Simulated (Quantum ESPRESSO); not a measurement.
**MnSe: magnetism against volume**

Wanted: the trend of the moments of MnSe with volume.

Method: PBE with U = 4 eV on Mn d (ortho-atomic projectors); plane waves with GBRV 1.5 PBE potentials, no spin-orbit coupling, in Quantum ESPRESSO 7.5.

The database entry behind the starting cell differs from later determinations by our own check (about 0.4 % short), so it need not match the best structure at ambient conditions.

## (1) The starting structure

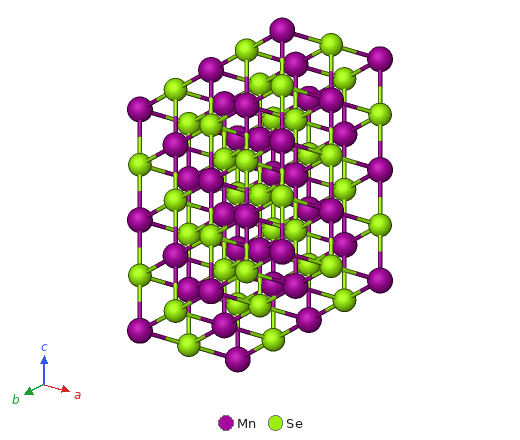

The starting structure, seen from a free direction (manganese purple, selenium green). 1×2×2 cells are drawn. This picture shows the conventional cell, with its axes. Some periodic images of atoms are drawn too.

The cell comes from the Crystallography Open Database.

## (2) Volume 0.92, ferro +

All lengths scale alike; the factor is that of the volume. Atoms keep their fractional places. Seeded atoms are those given a starting moment.

Input file pw.in:

```
&CONTROL
  calculation = 'scf'
  prefix = 'pwscf'
  outdir = './tmp'
  pseudo_dir = './pseudo'
  disk_io = 'nowf'
  tprnfor = .true.
  tstress = .true.
/
&SYSTEM
  ibrav = 0
  celldm(1) = 8
  nat = 2
  ntyp = 2
  ecutwfc = 40
  ecutrho = 280
  nbnd = 19
  occupations = 'smearing'
  smearing = 'fd'
  degauss = 0.00367493
  nspin = 2
  starting_magnetization(1) = 0.3
  starting_magnetization(2) = 0
/
&ELECTRONS
  conv_thr = 4d-09
  electron_maxstep = 150
  mixing_beta = 0.3
/
ATOMIC_SPECIES
Mn     54.9380 mn_pbe_v1.5.uspp.F.UPF
Se     78.9710 se_pbe_v1.uspp.F.UPF
CELL_PARAMETERS alat
   0.0000000000000    0.6248950145656    0.6248950145656
   0.6248950145656    0.0000000000000    0.6248950145656
   0.6248950145656    0.6248950145656    0.0000000000000
ATOMIC_POSITIONS crystal
Mn      0.0000000000    0.0000000000    0.0000000000
Se      0.5000000000    0.5000000000    0.5000000000
K_POINTS automatic
8 8 8 0 0 0
HUBBARD {ortho-atomic}
U Mn-3d 4.0000
```

Launch:

```sh
$ OMP_NUM_THREADS=1 mpirun -n 2 pw.x -nk 2 -in pw.in > pw.out
```

What it wrote:

```text
Program PWSCF v.7.5 starts

     Message from routine setup:
     using ibrav=0 with symmetry is DISCOURAGED, use correct ibrav instead

     K-points division:     npool     =       2
     Subspace diagonalization in iterative solution of the eigenvalue problem:

     bravais-lattice index     =            0
     lattice parameter (alat)  =       8.0000  a.u.
     unit-cell volume          =     249.8740 (a.u.)^3
     number of atoms/cell      =            2
     number of atomic types    =            2
     number of electrons       =        21.00
     number of Kohn-Sham states=           19
     kinetic-energy cutoff     =      40.0000  Ry
     charge density cutoff     =     280.0000  Ry
     scf convergence threshold =      4.0E-09
     mixing beta               =       0.3000
     number of iterations used =            8  plain     mixing
     Exchange-correlation= SLA  PW   PBE  PBE
                           (   1   4   3   4   0   0   0)
     Hubbard projectors: ortho-atomic
     Hubbard parameters of DFT+U (Dudarev formulation) in eV:
     U(Mn-3d) =  4.0000

     Internal variables: lda_plus_u =T, lda_plus_u_kind = 0

     Internal variables: orbital_resolved =F, hub_pot_fix =F, apply_U = F

     celldm(1)=   8.000000  celldm(2)=   0.000000  celldm(3)=   0.000000
     celldm(4)=   0.000000  celldm(5)=   0.000000  celldm(6)=   0.000000

     crystal axes: (cart. coord. in units of alat)
               a(1) = (   0.000000   0.624895   0.624895 )
               a(2) = (   0.624895   0.000000   0.624895 )
               a(3) = (   0.624895   0.624895   0.000000 )

     reciprocal axes: (cart. coord. in units 2 pi/alat)
               b(1) = ( -0.800134  0.800134  0.800134 )
               b(2) = (  0.800134 -0.800134  0.800134 )
               b(3) = (  0.800134  0.800134 -0.800134 )

     PseudoPot. # 1 for Mn read from file:
     mn_pbe_v1.5.uspp.F.UPF
     Pseudo is Ultrasoft + core correction, Zval = 15.0

     PseudoPot. # 2 for Se read from file:
     se_pbe_v1.uspp.F.UPF
     Pseudo is Ultrasoft + core correction, Zval =  6.0

     atomic species   valence    mass     pseudopotential
     Mn               15.00    54.93800     Mn( 1.00)
     Se                6.00    78.97100     Se( 1.00)

     Starting magnetic structure
     atomic species   magnetization
     Mn              0.300
     Se              0.000

     48 Sym. Ops., with inversion, found

   Cartesian axes

     site n.     atom                  positions (alat units)
         1        Mn     tau(   1) = (   0.0000000   0.0000000   0.0000000  )
         2        Se     tau(   2) = (   0.6248950   0.6248950   0.6248950  )

     number of k points=    29  Fermi-Dirac smearing, width (Ry)=  0.0037
                       cart. coord. in units 2pi/alat
        k(    1) = (   0.0000000   0.0000000   0.0000000), wk =   0.0019531
        k(    2) = (   0.1000168   0.1000168  -0.1000168), wk =   0.0156250
        k(    3) = (   0.2000336   0.2000336  -0.2000336), wk =   0.0156250
        k(    4) = (   0.3000504   0.3000504  -0.3000504), wk =   0.0156250
        k(    5) = (  -0.4000672  -0.4000672   0.4000672), wk =   0.0078125
        [... 24 further k-points ...]

     Dense  grid:    19795 G-vectors     FFT dimensions: (  40,  40,  40)

     Smooth grid:     8609 G-vectors     FFT dimensions: (  30,  30,  30)

     Check: negative core charge=   -0.000029
     Generating pointlists ...
     new r_m :   0.2578 (alat units)  2.0622 (a.u.) for type    1
     new r_m :   0.2578 (alat units)  2.0622 (a.u.) for type    2

     Initial potential from superposition of free atoms

     starting charge      20.4998, renormalised to      21.0000

     STARTING HUBBARD OCCUPATIONS:

     =================== HUBBARD OCCUPATIONS ===================
     ------------------------ ATOM    1 ------------------------
     Tr[ns(  1)] (up, down, total) =   5.00000  0.00000  5.00000
     Atomic magnetic moment for atom   1 =   5.00000
     [... lines left out ...]
     Number of occupied Hubbard levels =    5.0000

     Atomic wfc used for Hubbard projectors are orthogonalized

     Starting wfcs are   17 randomized atomic wfcs +    2 random wfcs

     Self-consistent Calculation

     iteration #  1     ecut=    40.00 Ry     beta= 0.30
     Davidson diagonalization with overlap
     ethr =  1.00E-02,  avg # of iterations =  5.3

     =================== HUBBARD OCCUPATIONS ===================
     ------------------------ ATOM    1 ------------------------
     Tr[ns(  1)] (up, down, total) =   4.86283  0.16104  5.02387
     Atomic magnetic moment for atom   1 =   4.70179
     [... lines left out ...]
     Number of occupied Hubbard levels =    5.0239

     total energy              =    -254.71036300 Ry
     estimated scf accuracy    <       0.45190700 Ry

     total magnetization       =     5.00 Bohr mag/cell
     absolute magnetization    =     5.00 Bohr mag/cell

     iteration #  2     ecut=    40.00 Ry     beta= 0.30
     Davidson diagonalization with overlap
     ethr =  2.15E-03,  avg # of iterations =  1.7

     total energy              =    -254.78714566 Ry
     estimated scf accuracy    <       0.02120453 Ry

     total magnetization       =     5.00 Bohr mag/cell
     absolute magnetization    =     5.00 Bohr mag/cell

     [... further iterations left out ...]

     iteration # 10     ecut=    40.00 Ry     beta= 0.30
     Davidson diagonalization with overlap
     ethr =  3.45E-09,  avg # of iterations =  2.0

     negative rho (up, down):  0.000E+00 4.899E-04

     total energy              =    -254.79568676 Ry
     estimated scf accuracy    <       0.00000005 Ry

     total magnetization       =     5.00 Bohr mag/cell
     absolute magnetization    =     5.00 Bohr mag/cell

     iteration # 11     ecut=    40.00 Ry     beta= 0.30
     Davidson diagonalization with overlap
     ethr =  2.54E-10,  avg # of iterations =  2.9

     negative rho (up, down):  0.000E+00 4.897E-04

     Magnetic moment per site  (integrated on atomic sphere of radius R)
     atom   1 (R=0.258)  charge= 13.2598  magn=  4.5027
     atom   2 (R=0.258)  charge=  4.2795  magn=  0.1072

     End of self-consistent calculation

     =================== HUBBARD OCCUPATIONS ===================
     ------------------------ ATOM    1 ------------------------
     Tr[ns(  1)] (up, down, total) =   4.96972  0.29825  5.26797
     Atomic magnetic moment for atom   1 =   4.67146
     [... lines left out ...]
     Number of occupied Hubbard levels =    5.2680

     [... lines left out ...]
     the Fermi energy is    11.1964 ev

!    total energy              =    -254.79568679 Ry
     estimated scf accuracy    <          1.3E-09 Ry
     smearing contrib. (-TS)   =      -0.00005401 Ry
     internal energy E=F+TS    =    -254.79563277 Ry

     The total energy is F=E-TS. E is the sum of the following terms:
     one-electron contribution =    -134.02885406 Ry
     hartree contribution      =      75.11137172 Ry
     xc contribution           =     -56.61886099 Ry
     ewald contribution        =    -139.30349180 Ry
     Hubbard energy            =       0.04420236 Ry

     total magnetization       =     5.00 Bohr mag/cell
     absolute magnetization    =     5.00 Bohr mag/cell

     convergence has been achieved in  11 iterations

     negative rho (up, down):  0.000E+00 4.897E-04

     Forces acting on atoms (cartesian axes, Ry/au):

     atom    1 type  1   force =     0.00000000    0.00000000    0.00000000
     atom    2 type  2   force =     0.00000000    0.00000000    0.00000000

     Total force =     0.000000     Total SCF correction =     0.000000

     Computing stress (Cartesian axis) and pressure

     negative rho (up, down):  0.000E+00 4.897E-04
          total   stress  (Ry/bohr**3)                   (kbar)     P=      134.39
   0.00091354  -0.00000000  -0.00000000          134.39       -0.00       -0.00
  -0.00000000   0.00091354   0.00000000           -0.00      134.39        0.00
  -0.00000000  -0.00000000   0.00091354           -0.00       -0.00      134.39

=------------------------------------------------------------------------------=
   JOB DONE.
=------------------------------------------------------------------------------=
```

Elapsed: 9.1 s, on 2 MPI ranks of Intel Xeon 6975P-C (Granite Rapids), shared host; peak memory 0.23 GiB; 18 s of CPU time.

Spin moment in the atom's sphere by atom:

```
atom  spin moment in the atom's sphere (μB)
 Mn1                                   4.50
 Se2                                   0.11
```

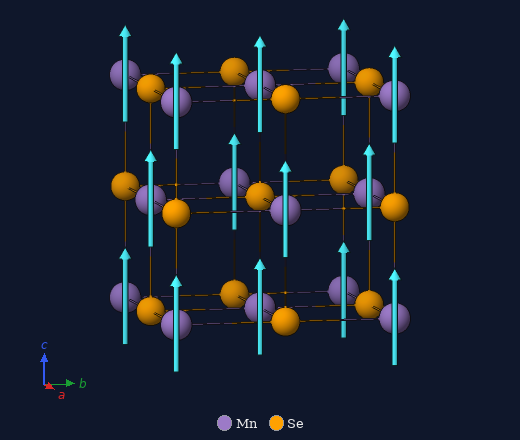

Spin moment in the atom's sphere as arrows, the longest 4.50 μB. Up and down stand for the sign. Arrows give size and sign along the axis of quantisation, drawn up and down the page. Some periodic images of atoms are drawn too.

Read from the output:

```
smearing term TS       : 7.35e-4 eV
pressure               : 13.44 GPa
magnetization          : 5 μB
absolute magnetization : 5 μB
final state            : ferromagnetic
```

## (3) Volume 0.92, antiferro q=(0,1/2,1/2) +-

The wavevector q is in fractions of the reciprocal vectors of the crystal's primitive cell, as the cells of these inputs are built from it; moments change sign between cells as cos(2π q·R).

Input file pw.in:

```
&CONTROL
  calculation = 'scf'
  prefix = 'pwscf'
  outdir = './tmp'
  pseudo_dir = './pseudo'
  disk_io = 'nowf'
  tprnfor = .true.
  tstress = .true.
/
&SYSTEM
  ibrav = 0
  celldm(1) = 8
  nat = 4
  ntyp = 3
  ecutwfc = 40
  ecutrho = 280
  nbnd = 30
  occupations = 'smearing'
  smearing = 'fd'
  degauss = 0.00367493
  nspin = 2
  starting_magnetization(1) = 0.3
  starting_magnetization(2) = -0.3
  starting_magnetization(3) = 0
/
&ELECTRONS
  conv_thr = 8d-09
  electron_maxstep = 150
  mixing_beta = 0.3
/
ATOMIC_SPECIES
Mn1    54.9380 mn_pbe_v1.5.uspp.F.UPF
Mn2    54.9380 mn_pbe_v1.5.uspp.F.UPF
Se     78.9710 se_pbe_v1.uspp.F.UPF
CELL_PARAMETERS alat
   0.0000000000000    0.6248950145656    0.6248950145656
   1.2497900291288    0.0000000000000    1.2497900291288
   1.2497900291288    0.6248950145656    0.6248950145656
ATOMIC_POSITIONS crystal
Mn1     0.0000000000    0.0000000000    0.0000000000
Mn2     0.0000000000    0.5000000000    0.0000000000
Se      0.5000000000    0.0000000000    0.5000000000
Se      0.5000000000    0.5000000000    0.5000000000
K_POINTS automatic
8 4 8 0 0 0
HUBBARD {ortho-atomic}
U Mn1-3d 4.0000
U Mn2-3d 4.0000
```

What it wrote:

```text
     [... lines left out ...]
Program PWSCF v.7.5 starts
     [... lines left out ...]
     number of atoms/cell      =            4
     [... lines left out ...]
     number of electrons       =        42.00
     number of Kohn-Sham states=           30
     kinetic-energy cutoff     =      40.0000  Ry
     charge density cutoff     =     280.0000  Ry
     scf convergence threshold =      8.0E-09
     [... lines left out ...]
     16 Sym. Ops., with inversion, found
     [... lines left out ...]
     number of k points=    39  Fermi-Dirac smearing, width (Ry)=  0.0037
     [... lines left out ...]
     iteration # 12     ecut=    40.00 Ry     beta= 0.30
     [... lines left out ...]
     Magnetic moment per site  (integrated on atomic sphere of radius R)
     atom   1 (R=0.258)  charge= 13.2609  magn=  4.4655
     atom   2 (R=0.258)  charge= 13.2608  magn= -4.4655
     atom   3 (R=0.258)  charge=  4.2760  magn= -0.0324
     atom   4 (R=0.258)  charge=  4.2761  magn=  0.0324
     [... lines left out ...]
     Tr[ns(  1)] (up, down, total) =   4.96548  0.31326  5.27873
     [... lines left out ...]
     Tr[ns(  2)] (up, down, total) =   0.31326  4.96548  5.27873
     [... lines left out ...]
     the Fermi energy is    11.1362 ev
!    total energy              =    -509.59518947 Ry
     estimated scf accuracy    <          2.2E-09 Ry
     smearing contrib. (-TS)   =      -0.00006227 Ry
     [... lines left out ...]
     total magnetization       =     0.00 Bohr mag/cell
     absolute magnetization    =     9.65 Bohr mag/cell
     convergence has been achieved in  12 iterations
     [... lines left out ...]
     Total force =     0.000000     Total SCF correction =     0.000000
     [... lines left out ...]
          total   stress  (Ry/bohr**3)                   (kbar)     P=      126.23
     [... lines left out ...]
```

It took 59 s on 2 MPI ranks; peak memory 0.42 GiB; 2 min of CPU time.

Spin moment in the atom's sphere by atom:

```
atom  spin moment in the atom's sphere (μB)
 Mn1                                   4.47
 Mn2                                  -4.47
 Se3                                  -0.03
 Se4                                   0.03
```

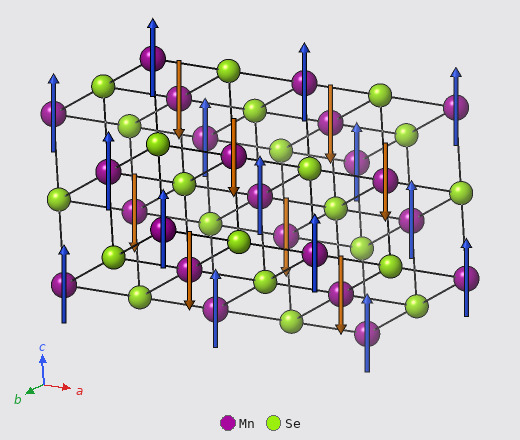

Spin moment in the atom's sphere as arrows, the longest 4.47 μB. Up and down stand for the sign. Arrows give size and sign along the axis of quantisation, drawn up and down the page. The two directions have two colours. 2×1×1 conventional cells are drawn. Some periodic images of atoms are drawn too.

Numbers from this step:

```
smearing term TS       : 8.47e-4 eV
pressure               : 12.62 GPa
magnetization          : 0 μB
absolute magnetization : 9.654 μB
final state            : antiferromagnetic
```

## (4) Volume 0.92, no spin polarisation

Input file pw.in:

```
&CONTROL
  calculation = 'scf'
  prefix = 'pwscf'
  outdir = './tmp'
  pseudo_dir = './pseudo'
  disk_io = 'nowf'
  tprnfor = .true.
  tstress = .true.
/
&SYSTEM
  ibrav = 0
  celldm(1) = 8
  nat = 2
  ntyp = 2
  ecutwfc = 40
  ecutrho = 280
  nbnd = 17
  occupations = 'smearing'
  smearing = 'fd'
  degauss = 0.00367493
/
&ELECTRONS
  conv_thr = 4d-09
  electron_maxstep = 150
  mixing_beta = 0.3
/
ATOMIC_SPECIES
Mn     54.9380 mn_pbe_v1.5.uspp.F.UPF
Se     78.9710 se_pbe_v1.uspp.F.UPF
CELL_PARAMETERS alat
   0.0000000000000    0.6248950145656    0.6248950145656
   0.6248950145656    0.0000000000000    0.6248950145656
   0.6248950145656    0.6248950145656    0.0000000000000
ATOMIC_POSITIONS crystal
Mn      0.0000000000    0.0000000000    0.0000000000
Se      0.5000000000    0.5000000000    0.5000000000
K_POINTS automatic
8 8 8 0 0 0
HUBBARD {ortho-atomic}
U Mn-3d 4.0000
```

What it wrote:

```text
     [... lines left out ...]
Program PWSCF v.7.5 starts
     [... lines left out ...]
     number of atoms/cell      =            2
     [... lines left out ...]
     number of electrons       =        21.00
     number of Kohn-Sham states=           17
     kinetic-energy cutoff     =      40.0000  Ry
     charge density cutoff     =     280.0000  Ry
     scf convergence threshold =      4.0E-09
     [... lines left out ...]
     48 Sym. Ops., with inversion, found
     [... lines left out ...]
     number of k points=    29  Fermi-Dirac smearing, width (Ry)=  0.0037
     [... lines left out ...]
     iteration # 15     ecut=    40.00 Ry     beta= 0.30
     [... lines left out ...]
     Tr[ns(  1)] =   5.81164
     [... lines left out ...]
     the Fermi energy is     9.1881 ev
!    total energy              =    -254.48087642 Ry
     estimated scf accuracy    <          4.0E-10 Ry
     smearing contrib. (-TS)   =      -0.00352370 Ry
     [... lines left out ...]
     convergence has been achieved in  15 iterations
     [... lines left out ...]
     Total force =     0.000000     Total SCF correction =     0.000000
     [... lines left out ...]
          total   stress  (Ry/bohr**3)                   (kbar)     P=      -73.77
     [... lines left out ...]
```

Run time: 6.1 s. Hardware: 2 MPI ranks; peak memory 0.21 GiB; 12 s of CPU time.

This step gave:

```
smearing term TS : 0.04794 eV
pressure         : -7.377 GPa
final state      : non-magnetic (no spin polarisation)
```

## (5) Volume 1.08, ferro +

pw.in, as its differences from that of step 4:

```diff
@@ -16,3 +16,3 @@
   ecutrho = 280
-  nbnd = 17
+  nbnd = 19
   occupations = 'smearing'
@@ -20,2 +20,5 @@
   degauss = 0.00367493
+  nspin = 2
+  starting_magnetization(1) = 0.3
+  starting_magnetization(2) = 0
 /
@@ -30,5 +33,5 @@
 CELL_PARAMETERS alat
-   0.0000000000000    0.6248950145656    0.6248950145656
-   0.6248950145656    0.0000000000000    0.6248950145656
-   0.6248950145656    0.6248950145656    0.0000000000000
+   0.0000000000000    0.6592027886599    0.6592027886599
+   0.6592027886599    0.0000000000000    0.6592027886599
+   0.6592027886599    0.6592027886599    0.0000000000000
 ATOMIC_POSITIONS crystal
```

What it wrote:

```text
     [... lines left out ...]
Program PWSCF v.7.5 starts
     [... lines left out ...]
     number of atoms/cell      =            2
     [... lines left out ...]
     number of electrons       =        21.00
     number of Kohn-Sham states=           19
     kinetic-energy cutoff     =      40.0000  Ry
     charge density cutoff     =     280.0000  Ry
     scf convergence threshold =      4.0E-09
     [... lines left out ...]
     48 Sym. Ops., with inversion, found
     [... lines left out ...]
     number of k points=    29  Fermi-Dirac smearing, width (Ry)=  0.0037
     [... lines left out ...]
     iteration # 12     ecut=    40.00 Ry     beta= 0.30
     [... lines left out ...]
     Magnetic moment per site  (integrated on atomic sphere of radius R)
     atom   1 (R=0.272)  charge= 13.3299  magn=  4.6276
     atom   2 (R=0.272)  charge=  4.5434  magn=  0.0606
     [... lines left out ...]
     Tr[ns(  1)] (up, down, total) =   4.98028  0.23207  5.21235
     [... lines left out ...]
     the Fermi energy is     8.5697 ev
!    total energy              =    -254.81219401 Ry
     estimated scf accuracy    <          7.8E-10 Ry
     smearing contrib. (-TS)   =      -0.00004459 Ry
     [... lines left out ...]
     total magnetization       =     5.00 Bohr mag/cell
     absolute magnetization    =     5.00 Bohr mag/cell
     convergence has been achieved in  12 iterations
     [... lines left out ...]
     Total force =     0.000000     Total SCF correction =     0.000000
     [... lines left out ...]
          total   stress  (Ry/bohr**3)                   (kbar)     P=       -6.04
     [... lines left out ...]
```

Elapsed: 11 s, on 2 MPI ranks; peak memory 0.25 GiB.

Read from the output:

| Item | Value |
| --- | --- |
| smearing term TS | 6.07e-4 eV |
| pressure | -0.6043 GPa |
| magnetization | 5 μB |
| absolute magnetization | 5 μB |
| final state | ferromagnetic |
| largest moment | 4.628 μB |

(Continued in part 2 of 2.)

[Logs and program files are shortened in this print: banners, set-up blocks, solver, clock and traceback lines can be left out without a mark of their own.]

[Logs are printed without paths, hosts, clocks, repeated set-up lines and the standing remarks that a program may print on its own settings, such as how far it seeks lower states.]

[Hosts, paths, dates, database ids (printed as entryN), source tags and the programs' standing remarks are cut or masked in the printed files.]

[Where a cell is said to come from a database of computed structures, the database is the Materials Project.]
